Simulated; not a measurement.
## TiAl: 7 runs along one coordinate

System: TiAl (P4/mmm, 2 atoms in the cell).
Method: DFT PBEsol, scalar-relativistic, plane waves, PAW, PAW set soft_1, no spin polarisation.

The 7 runs differ only in the geometry, by a strain of the cell at fixed fractional positions. Against run 4, the strain is εzz = η. The structure derives from an entry of the Crystallography Open Database.

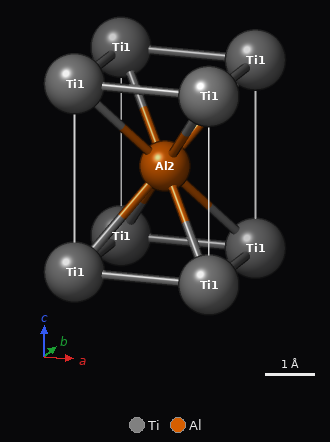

Figure 1. The structure of run 4 (ball-and-stick view of the cell of the calculation, seen slightly off an axis; atoms are numbered from 1 in the order of the input).

### Input of run 4
```yaml
crystal:
  lattice:
    - [2.9345, 0.0, 0.0]
    - [0.0, 2.9345, 0.0]
    - [0.0, 0.0, 4.0383734491]
  atoms:
    - { symbol: Ti, position: [0.0, 0.0, 0.0] }
    - { symbol: Al, position: [0.5, 0.5, 0.5] }
basis:
  ecutwfc: 520.0
kpoints:
  mp_grid: { grid: [16, 16, 12] }
hamiltonian:
  xc: pbesol
  pseudopotentials: { kind: paw, paw: { folder: soft_1 } }
scf:
  occupations: { method: gaussian, width: 0.15 }
output:
  forces: true
  stress: true
  eigenvalues: true
```

Command:
```bash
dft run input.yaml --threads 1 --pin off --max-ram 2048MiB --backend cpu --events-out ev --progress --plain --runs-dir out
```

Run 2 differs from it as follows:
```diff
-    - [0.0, 0.0, 4.0383734491]
+    - [0.0, 0.0, 3.7153]
```

### Results, with one run withheld

| run | strain parameter η (%) | free energy per atom, from the lowest run given (meV) | pressure (GPa) |
| --- | --- | --- | --- |
| 1 | −11.9992 | 29.08 | 3.54 |
| 2 | −8.0001 | ? | ? |
| 3 | −4.0010 | 0.00 | −6.22 |
| 4 | 0.0000 | 22.11 | −9.72 |
| 5 | 3.9998 | 64.63 | −12.57 |
| 6 | 7.9989 | 126.45 | −14.84 |
| 7 | 12.0005 | 204.48 | −16.57 |

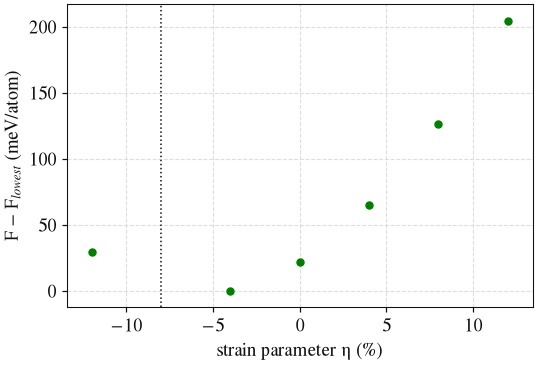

Figure 2. Free energy per atom of the runs given; the dotted line marks run 2.

Fit the runs given and predict run 2.

A cubic polynomial in the coordinate, fitted to the 6 runs given, misses them by at most 0.20 meV per atom. With x = η − 1.3332, it reads F = 33.972 + 9.9074 x + 0.6345 x² − 0.0060773 x³ (meV per atom). At run 2 it gives 1.72 meV per atom, and the run itself gives 1.18. The fit has its minimum at η = −5.7527 %. So low a polynomial doesn't follow these energies more closely.

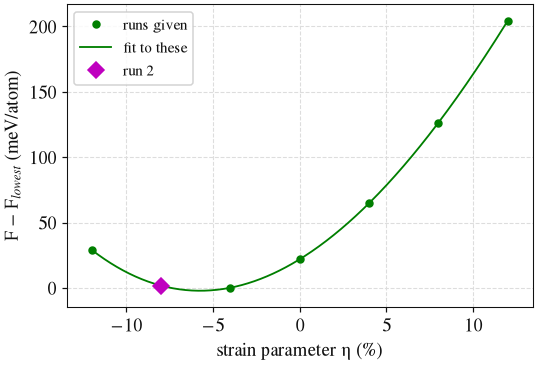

Figure 3. The fit and the withheld run.

### Output, shortened to warnings, some set-up lines, iterations and results (run 2)
```
Warning: [file] the record states the generating functional pbe (its physics header spells it `PBE`), which answers neither for hamiltonian.xc's functional nor for the pbesol family's — results may be inconsistent (PPs are generated against a specific XC)
Warning: [file] the record states the generating functional pbe (its physics header spells it `PBE`), which answers neither for hamiltonian.xc's functional nor for the pbesol family's — results may be inconsistent (PPs are generated against a specific XC)
Basis set: ecut = 520 eV, 861 PW (Γ), exchange–correlation on 48×48×60 points (8 copies of the dense FFT grid, shifted against one another)
Symmetry: 16 space group operations
k-points: 315 of 3072
Initial density: superposition of atomic densities (chi_scale 0.1, normalization cell, long waves kept (reshape's long-wave potential 0.00 eV rms))
[...]
SCF iter   1: F=—  HF=-2999.444653 eV  |F-HF|=—  |Δ(HF+E_count)|=         —  Δρ=4.46e-2  dr2=6.02e-1  ethr=3.10e-3  ⟨swp⟩=4.8  Hψ=18782  notcnv=0
SCF iter   2: F=—  HF=-2999.291092 eV  |F-HF|=—  |Δ(HF+E_count)|=   1.54e-1  Δρ=2.44e-2  dr2=1.97e-1  ethr=3.10e-3  ⟨swp⟩=2.0  Hψ=7560  notcnv=0  defer=42
SCF iter   3: F=—  HF=-2999.206374 eV  |F-HF|=—  |Δ(HF+E_count)|=   8.47e-2  Δρ=2.27e-3  dr2=1.86e-3  ethr=1.31e-3  ⟨swp⟩=2.4  Hψ=6431  notcnv=0  defer=44
SCF iter   4: F=—  HF=-2999.205996 eV  |F-HF|=—  |Δ(HF+E_count)|=   3.79e-4  Δρ=7.27e-4  dr2=2.40e-4  ethr=1.24e-5  ⟨swp⟩=2.3  Hψ=5878  notcnv=0  defer=42
SCF iter   5: F=—  HF=-2999.205919 eV  |F-HF|=—  |Δ(HF+E_count)|=   7.67e-5  Δρ=8.91e-5  dr2=2.05e-6  ethr=1.60e-6  ⟨swp⟩=2.0  Hψ=4786  notcnv=0  defer=42
SCF iter   6: F=—  HF=-2999.205937 eV  |F-HF|=—  |Δ(HF+E_count)|=   1.79e-5  Δρ=1.57e-5  dr2=5.36e-8  ethr=6.67e-10  ⟨swp⟩=5.5  Hψ=17398  notcnv=0
SCF iter   7: F=-2999.205937 eV  HF=-2999.205937 eV  |F-HF|=3.30e-10  |Δ(HF+E_count)|=   2.81e-9  Δρ=1.51e-6  dr2=4.16e-10  ethr=3.58e-10  ⟨swp⟩=2.0  Hψ=13698  notcnv=0
SCF 1 converged in 7 iterations: F = -2999.205937 eV  dr2 = 4.16e-10
SCF converged after 7 iterations
Free energy (F): -2999.205937 eV
Harris-Foulkes:  -2999.205937 eV  (|F-HF|=3.30e-10)
Internal energy: -2999.183358 eV  (E = F + TS)
E sigma→0 (E₀):  -2999.194647 eV
Entropy (-TS):   -0.022579 eV (-11.290 meV/atom)
Fermi energy:    11.106702 eV
--- Per-component energies (eV) ---
  E_band       = -162.782216
  E_kinetic    = 304.604445
  E_local      = -1100.252779  (includes V_loc(G=0)·N_el)
  E_nonlocal   = 73.027388
  E_hartree    = 456.032787
  E_xc         = -153.118159
  E_vxc        = -174.922224  (∫ρ·V_xc dr)
  E_paw        = -1474.405248  (= ΣΔE_a)
  E_vpaw       = -177.305148  (= ΣTr[D̂ρ^β])
  E_aug_tail   = -0.000028  (compensation charges beyond the density's cutoff)
  E_ewald      = -1105.230288
  E_core_change = 0.158524  (= ΣΔE_core)
  E_smearing   = -0.022579  (= −TS)
  E_closure    = -0.000000  (closes the sum)
  Σ components = -2999.205937   (vs F -2999.205937, Δ=0.00e0)
--- Forces (eV/Å), atoms counted from 1 ---
  atom   1  Ti    -0.00000000     0.00000000     0.00000000
  atom   2  Al     0.00000000    -0.00000000    -0.00000000
  max |Σ_I F_I| component: 6.90e-31 eV/Å
--- Stress (GPa, compression-positive) ---
       -4.420512       0.000000       0.000000
        0.000000      -4.420512       0.000000
        0.000000       0.000000       3.276800
  P = ⅓ Tr σ = -1.8547 GPa (-18.547 kbar)
```

The program warns: the PAW datasets were made with another functional.

Cost: 7 timed runs behind this (PBEsol single point; inputs of 2 atoms) needed 17 to 21 s of wall time each (median 17 s), on one thread of Arm Neoverse N1. The hosts were shared, so the times are rough. The program was a development build.
